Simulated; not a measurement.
# Field-gradient calculation of KTh6F25 (part 1 of 2)

The run: field-gradient calculation of KTh6F25 (R-3m, 32 atoms in the cell). Method and program: DFT, r2SCAN, plane-wave PAW, default files, scalar-relativistic, no spin polarisation.

It belongs to a series of runs on one base structure; here: functional r2SCAN at the relaxed positions. Figures and captions count atoms from 1; the log counts them from 0 in places.

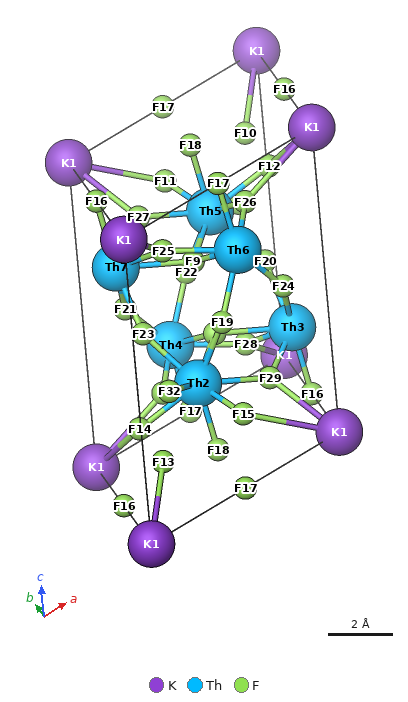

Figure 1. The structure as given in the input (ball-and-stick view of the reduced cell, seen slightly off an axis; atoms are numbered from 1 in the order of the input).

## The input
```yaml
crystal:
  lattice:
    - [4.1565, 2.3997563939, 8.4206666667]
    - [-4.1565, 2.3997563939, 8.4206666667]
    - [0.0, -4.7995127878, 8.4206666667]
  atoms:
    - { symbol: K, position: [0.0, 0.0, 0.0] }
    - { symbol: Th, position: [0.5919136061, 0.0906886094, 0.5919136061] }
    - { symbol: Th, position: [0.5919136061, 0.5919136061, 0.0906886094] }
    - { symbol: Th, position: [0.0906886094, 0.5919136061, 0.5919136061] }
    - { symbol: Th, position: [0.4080863939, 0.9093113906, 0.4080863939] }
    - { symbol: Th, position: [0.9093113906, 0.4080863939, 0.4080863939] }
    - { symbol: Th, position: [0.4080863939, 0.4080863939, 0.9093113906] }
    - { symbol: F, position: [0.4502301019, 0.4502301019, 0.4502301019] }
    - { symbol: F, position: [0.5497698981, 0.5497698981, 0.5497698981] }
    - { symbol: F, position: [0.1271675297, 0.5537779454, 0.1271675297] }
    - { symbol: F, position: [0.1271675297, 0.1271675297, 0.5537779454] }
    - { symbol: F, position: [0.5537779454, 0.1271675297, 0.1271675297] }
    - { symbol: F, position: [0.8728324703, 0.4462220546, 0.8728324703] }
    - { symbol: F, position: [0.4462220546, 0.8728324703, 0.8728324703] }
    - { symbol: F, position: [0.8728324703, 0.8728324703, 0.4462220546] }
    - { symbol: F, position: [0.5, 0.5, 0.0] }
    - { symbol: F, position: [0.0, 0.5, 0.5] }
    - { symbol: F, position: [0.5, 0.0, 0.5] }
    - { symbol: F, position: [0.8249104067, 0.1750895933, 0.5] }
    - { symbol: F, position: [0.5, 0.8249104067, 0.1750895933] }
    - { symbol: F, position: [0.1750895933, 0.5, 0.8249104067] }
    - { symbol: F, position: [0.1750895933, 0.8249104067, 0.5] }
    - { symbol: F, position: [0.5, 0.1750895933, 0.8249104067] }
    - { symbol: F, position: [0.8249104067, 0.5, 0.1750895933] }
    - { symbol: F, position: [0.7486460908, 0.3096157935, 0.7486460908] }
    - { symbol: F, position: [0.7486460908, 0.7486460908, 0.3096157935] }
    - { symbol: F, position: [0.3096157935, 0.7486460908, 0.7486460908] }
    - { symbol: F, position: [0.2513539092, 0.6903842065, 0.2513539092] }
    - { symbol: F, position: [0.6903842065, 0.2513539092, 0.2513539092] }
    - { symbol: F, position: [0.2513539092, 0.2513539092, 0.6903842065] }
    - { symbol: F, position: [0.2095379417, 0.2095379417, 0.2095379417] }
    - { symbol: F, position: [0.7904620583, 0.7904620583, 0.7904620583] }
kpoints:
  mp_grid: { grid: [4, 4, 4] }
scf:
  occupations: { method: fermi_dirac, width: 0.02 }
hamiltonian:
  xc: r2scan
  pseudopotentials: { kind: paw }
output:
  forces: true
  stress: true
  populations: true
  efg: { quadrupole_moments_barn: { K: 0.0603 }, contact_densities: true }
```

Launch command:
```bash
dft run input.yaml --threads 1 --pin off --max-ram 3072MiB --backend cpu --events-out ev --progress --plain --runs-dir out
```

## What the program printed
```
Th: projections on atomic orbitals take those of the free atom [Xe 4f14 5d10] 5f0 6s2 6p6 6d2 7s2, of charge +0.00 (hamiltonian.pseudopotentials.projection_atoms); the dataset's partial waves leave at most 9.8e-5 of an orbital's norm unspanned inside its sphere
Th: output.efg is read without spin–orbit coupling, which moves field gradients at and beside such atoms by some per cent and up to a factor of two; PAW files take it under magnetization.noncollinear and magnetization.spin_orbit
Engine: dft, x86_64-unknown-linux-gnu
Pseudopotentials: kind: paw
Pseudopotential: K, paw, valence charge 9, recommended cutoff 500 eV (meta_gga), K.paw
Pseudopotential: Th, paw, valence charge 12, recommended cutoff 500 eV (meta_gga), Th.paw
Pseudopotential: F, paw, valence charge 7, recommended cutoff 500 eV (meta_gga), F.paw
Functional definition: r2SCAN
  parameter k0 = 0.174
  parameter k1 = 0.065
  parameter a1 = 4.9479
  exchange = r2scan_x(k0 = k0, k1 = k1, a1 = a1)
  correlation = r2scan_c
Crystal: 32 atoms, lattice volume = 503.956 Å³
Basis set: ecut = 500 eV, 12745 PW (Γ), exchange–correlation on 288×288×288 points (64 copies of the dense FFT grid, shifted against one another)
Bands: 160, of which v1, the nominal top of the filled ones, is band 128 counted from 1 (127 counted from 0)
Symmetry: 12 space group operations
Space group: R-3m (ITA 166), of the structure as read, at distance tolerance 8.0e-5 Å
k-points: 13 of 64
Non-local potential: K, projectors of the file, l = 0: 3, l = 1: 2, l = 2: 2
Non-local potential: Th, projectors of the file, l = 0: 3, l = 1: 2, l = 2: 2, l = 3: 3
Non-local potential: F, projectors of the file, l = 0: 2, l = 1: 2, l = 2: 1
PAW form: soft (Blöchl's): semilocal exchange-correlation on the pseudo side does not see the compensation charge
PAW frozen core: K, regenerated for the run's functional (the file was generated under x = pbe(κ = 0.804, μ = 0.2195149727645171), c = pbe(β = 0.06672455060314922))
PAW frozen core: Th, regenerated for the run's functional (the file was generated under x = pbe(κ = 0.804, μ = 0.2195149727645171), c = pbe(β = 0.06672455060314922))
PAW frozen core: F, regenerated for the run's functional (the file was generated under x = pbe(κ = 0.804, μ = 0.2195149727645171), c = pbe(β = 0.06672455060314922))
PAW one-centre angular grid: K, 302 points (default); XC on 160 Gauss nodes
PAW one-centre angular grid: Th, 974 points (default); XC on 160 Gauss nodes
PAW one-centre angular grid: F, 302 points (default); XC on 160 Gauss nodes
Initial density: superposition of atomic densities (neutral atoms: chi_scale 0, normalization atom), corrected by the library's trained network
Initial wavefunctions: pseudopotential atomic-orbital guess
Functional: x = r2scan, c = r2scan; τ floored in thin density (d = 2e-4 eV/Å³)
SCF iter   1: F=—  HF=-101320.848495 eV  |F-HF|=—  |Δ(HF+E_count)|=         —  Δρ=1.27e-2  dr2=9.73e-1  dr2_τ=9.79e-1  ethr=1.77e-3  ⟨swp⟩=5.7  Hψ=7639  notcnv=0
preconditioner: auto → Resta (q_TF=auto, 2.437 Å⁻¹)  ε∞=3.7  [insulator: Δε(μ)=7.858 eV  Ē_g=15.787 eV  σ=0.020 eV  W_gap=1.00  n_scr=120 (ndim 8)  ℏωp=25.8 eV  f_vac=0.165  D(μ)=0.00/eV (n_scr^D=0)  ε∞_Penn≈3.7]
SCF iter   2: F=—  HF=-101321.300202 eV  |F-HF|=—  |Δ(HF+E_count)|=   4.52e-1  Δρ=5.27e-3  dr2=8.95e-2  dr2_τ=2.01e-2  ethr=3.80e-4  ⟨swp⟩=2.4  Hψ=3842  notcnv=0  defer=155
SCF iter   3: F=—  HF=-101321.290705 eV  |F-HF|=—  |Δ(HF+E_count)|=   9.50e-3  Δρ=2.05e-3  dr2=2.10e-2  dr2_τ=1.97e-3  ethr=3.50e-5  ⟨swp⟩=3.0  Hψ=3774  notcnv=0  defer=155
SCF iter   4: F=—  HF=-101321.289230 eV  |F-HF|=—  |Δ(HF+E_count)|=   1.48e-3  Δρ=3.80e-4  dr2=8.26e-4  dr2_τ=4.79e-5  ethr=8.20e-6  ⟨swp⟩=2.4  Hψ=3855  notcnv=0  defer=155
SCF iter   5: F=—  HF=-101321.289693 eV  |F-HF|=—  |Δ(HF+E_count)|=   4.63e-4  Δρ=1.74e-4  dr2=1.58e-4  dr2_τ=9.20e-6  ethr=3.22e-7  ⟨swp⟩=2.6  Hψ=3877  notcnv=0  defer=155
SCF iter   6: F=—  HF=-101321.289754 eV  |F-HF|=—  |Δ(HF+E_count)|=   6.13e-5  Δρ=9.46e-5  dr2=4.05e-5  dr2_τ=2.65e-6  ethr=6.16e-8  ⟨swp⟩=2.0  Hψ=3498  notcnv=0  defer=155
SCF iter   7: F=—  HF=-101321.290510 eV  |F-HF|=—  |Δ(HF+E_count)|=   7.56e-4  Δρ=2.71e-5  dr2=4.26e-6  dr2_τ=2.39e-7  ethr=1.58e-8  ⟨swp⟩=2.0  Hψ=3650  notcnv=0  defer=155
SCF iter   8: F=—  HF=-101321.290515 eV  |F-HF|=—  |Δ(HF+E_count)|=   4.25e-6  Δρ=1.01e-5  dr2=4.93e-7  dr2_τ=2.84e-8  ethr=1.67e-9  ⟨swp⟩=2.0  Hψ=3498  notcnv=0  defer=155
SCF iter   9: F=—  HF=-101321.290515 eV  |F-HF|=—  |Δ(HF+E_count)|=   3.87e-7  Δρ=5.67e-6  dr2=1.14e-7  dr2_τ=8.38e-9  ethr=3.91e-11  ⟨swp⟩=12.5  Hψ=8943  notcnv=0
SCF iter  10: F=-101321.290515 eV  HF=-101321.290515 eV  |F-HF|=1.41e-8  |Δ(HF+E_count)|=   3.00e-8  Δρ=8.31e-7  dr2=5.05e-9  dr2_τ=3.42e-10  ethr=3.91e-11  ⟨swp⟩=4.2  Hψ=6589  notcnv=0
SCF 1 converged in 10 iterations: F = -101321.290515 eV  dr2 = 5.05e-9
  greatest PAW one-centre occupation: 0.989 electrons in one spin orbital (limit 2), on the K atom at site 0 (counted from 0), in its partial waves of l = 0
```

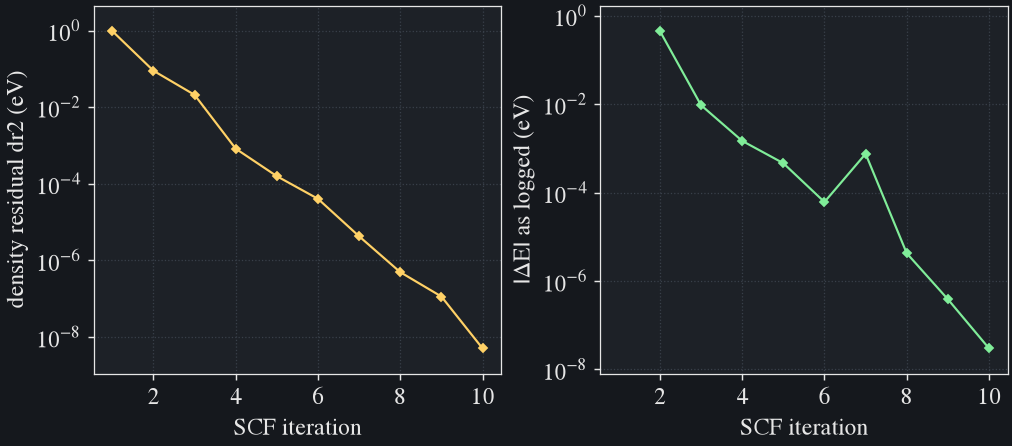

Figure 2. Convergence of the self-consistent field: density residual dr2 and size of the energy change against the SCF iteration. The residual falls at every step.

```
SCF converged after 10 iterations
Free energy (F): -101321.290515 eV
Harris-Foulkes:  -101321.290515 eV  (|F-HF|=1.41e-8)
Internal energy: -101321.290515 eV  (E = F + TS)
E sigma→0 (E₀):  -101321.290515 eV
Fermi energy:    6.626723 eV
--- Per-component energies (eV) ---
  E_band       = -1530.342424
  E_kinetic    = 6820.112081
  E_local      = -20177.328462  (includes V_loc(G=0)·N_el)
  E_nonlocal   = 2752.273689
  E_hartree    = 7537.954959
  E_xc         = -4368.003826
  E_vxc        = -4282.524642  (∫ρ·V_xc dr)
  E_paw        = -78302.533388  (= ΣΔE_a)
  E_vpaw       = -2003.398532  (= ΣTr[D̂ρ^β])
  E_aug_tail   = 0.026674  (compensation charges beyond the density's cutoff)
  E_vtau       = 284.590443  (kinetic-family band-sum trace: ∫τ·v_τ [+ j·A + Jᵃ·Aᵃ] dr)
  E_ewald      = -15583.698064
  E_core_change = -0.094178  (= ΣΔE_core)
  E_smearing   = -0.000000  (= −TS)
  E_closure    = -0.000000  (closes the sum)
  Σ components = -101321.290515   (vs F -101321.290515, Δ=0.00e0)
--- Forces (eV/Å), atoms counted from 1 ---
  atom   1  K      0.00000000     0.00000000    -0.00000000
  atom   2  Th     0.00352258    -0.00203376    -0.02222303
  atom   3  Th     0.00000000     0.00406752    -0.02222303
  atom   4  Th    -0.00352258    -0.00203376    -0.02222303
  atom   5  Th    -0.00352258     0.00203376     0.02222303
  atom   6  Th     0.00352258     0.00203376     0.02222303
  atom   7  Th     0.00000000    -0.00406752     0.02222303
  atom   8  F      0.00000000    -0.00000000     0.00472623
  atom   9  F      0.00000000     0.00000000    -0.00472623
  atom  10  F      0.05360967    -0.03095156    -0.03509578
  atom  11  F     -0.00000000     0.06190311    -0.03509578
  atom  12  F     -0.05360967    -0.03095156    -0.03509578
  atom  13  F     -0.05360967     0.03095156     0.03509578
  atom  14  F      0.05360967     0.03095156     0.03509578
  atom  15  F     -0.00000000    -0.06190311     0.03509578
  atom  16  F     -0.00000000    -0.00000000    -0.00000000
  atom  17  F     -0.00000000     0.00000000    -0.00000000
  atom  18  F     -0.00000000     0.00000000     0.00000000
  atom  19  F     -0.04665267     0.00000000     0.00000000
  atom  20  F      0.02332634    -0.04040240    -0.00000000
  atom  21  F      0.02332634     0.04040240     0.00000000
  atom  22  F      0.04665267     0.00000000    -0.00000000
  atom  23  F     -0.02332634     0.04040240     0.00000000
  atom  24  F     -0.02332634    -0.04040240    -0.00000000
  atom  25  F     -0.05835231     0.03368972    -0.03818286
  atom  26  F     -0.00000000    -0.06737944    -0.03818286
  atom  27  F      0.05835231     0.03368972    -0.03818286
  atom  28  F      0.05835231    -0.03368972     0.03818286
  atom  29  F     -0.05835231    -0.03368972     0.03818286
  atom  30  F      0.00000000     0.06737944     0.03818286
  atom  31  F      0.00000000    -0.00000000     0.08937395
  atom  32  F      0.00000000     0.00000000    -0.08937395
  max |Σ_I F_I| component: 6.94e-18 eV/Å
--- Stress (GPa, compression-positive) ---
       -0.430314       0.000000       0.000000
        0.000000      -0.430314      -0.000000
        0.000000      -0.000000       0.431764
  P = ⅓ Tr σ = -0.1430 GPa (-1.430 kbar)
--- PAW observables at the nuclei: V_zz in 10²¹ V/m², potentials from the cell's mean, atoms counted from 1 ---
  atom   1  K  V_zz =    +0.558021   η = 0.0000   by run symmetry: allowed   C_q = +0.8136 MHz
            electrostatic potential = -2067.766274 V   contact ρ = 34721.811905 e/Å³
  atom   2  Th V_zz =   +26.989240   η = 0.3099   by run symmetry: allowed
            electrostatic potential = -20409.969923 V   contact ρ = 31061892.896726 e/Å³
  atom   3  Th V_zz =   +26.989240   η = 0.3099   by run symmetry: allowed
            electrostatic potential = -20409.969923 V   contact ρ = 31061892.896789 e/Å³
  atom   4  Th V_zz =   +26.989240   η = 0.3099   by run symmetry: allowed
            electrostatic potential = -20409.969923 V   contact ρ = 31061892.896726 e/Å³
  atom   5  Th V_zz =   +26.989240   η = 0.3099   by run symmetry: allowed
            electrostatic potential = -20409.969923 V   contact ρ = 31061892.896726 e/Å³
  atom   6  Th V_zz =   +26.989240   η = 0.3099   by run symmetry: allowed
            electrostatic potential = -20409.969923 V   contact ρ = 31061892.896726 e/Å³
  atom   7  Th V_zz =   +26.989240   η = 0.3099   by run symmetry: allowed
            electrostatic potential = -20409.969923 V   contact ρ = 31061892.896789 e/Å³
  atom   8  F  V_zz =    -3.897897   η = 0.0000   by run symmetry: allowed
            electrostatic potential = -739.396848 V   contact ρ = 3120.270174 e/Å³
  atom   9  F  V_zz =    -3.897897   η = 0.0000   by run symmetry: allowed
            electrostatic potential = -739.396848 V   contact ρ = 3120.270174 e/Å³
  atom  10  F  V_zz =    +3.415517   η = 0.3178   by run symmetry: allowed
            electrostatic potential = -739.800357 V   contact ρ = 3120.597227 e/Å³
  atom  11  F  V_zz =    +3.415517   η = 0.3178   by run symmetry: allowed
            electrostatic potential = -739.800357 V   contact ρ = 3120.597227 e/Å³
  atom  12  F  V_zz =    +3.415517   η = 0.3178   by run symmetry: allowed
            electrostatic potential = -739.800357 V   contact ρ = 3120.597227 e/Å³
  atom  13  F  V_zz =    +3.415517   η = 0.3178   by run symmetry: allowed
            electrostatic potential = -739.800357 V   contact ρ = 3120.597227 e/Å³
  atom  14  F  V_zz =    +3.415517   η = 0.3178   by run symmetry: allowed
            electrostatic potential = -739.800357 V   contact ρ = 3120.597227 e/Å³
  atom  15  F  V_zz =    +3.415517   η = 0.3178   by run symmetry: allowed
            electrostatic potential = -739.800357 V   contact ρ = 3120.597227 e/Å³
  atom  16  F  V_zz =    +5.839714   η = 0.4328   by run symmetry: allowed
            electrostatic potential = -739.768184 V   contact ρ = 3120.419132 e/Å³
  atom  17  F  V_zz =    +5.839714   η = 0.4328   by run symmetry: allowed
            electrostatic potential = -739.768184 V   contact ρ = 3120.419132 e/Å³
  atom  18  F  V_zz =    +5.839714   η = 0.4328   by run symmetry: allowed
            electrostatic potential = -739.768184 V   contact ρ = 3120.419132 e/Å³
  atom  19  F  V_zz =    +5.025153   η = 0.3843   by run symmetry: allowed
            electrostatic potential = -739.760186 V   contact ρ = 3120.534211 e/Å³
  atom  20  F  V_zz =    +5.025153   η = 0.3843   by run symmetry: allowed
            electrostatic potential = -739.760186 V   contact ρ = 3120.534211 e/Å³
  atom  21  F  V_zz =    +5.025153   η = 0.3843   by run symmetry: allowed
            electrostatic potential = -739.760186 V   contact ρ = 3120.534211 e/Å³
  atom  22  F  V_zz =    +5.025153   η = 0.3843   by run symmetry: allowed
            electrostatic potential = -739.760186 V   contact ρ = 3120.534211 e/Å³
  atom  23  F  V_zz =    +5.025153   η = 0.3843   by run symmetry: allowed
            electrostatic potential = -739.760186 V   contact ρ = 3120.534211 e/Å³
```

Time and hardware: the run behind this (32 atoms in its input) needed 2.9 min of wall time on one thread (processor not recorded). The program was a development build.
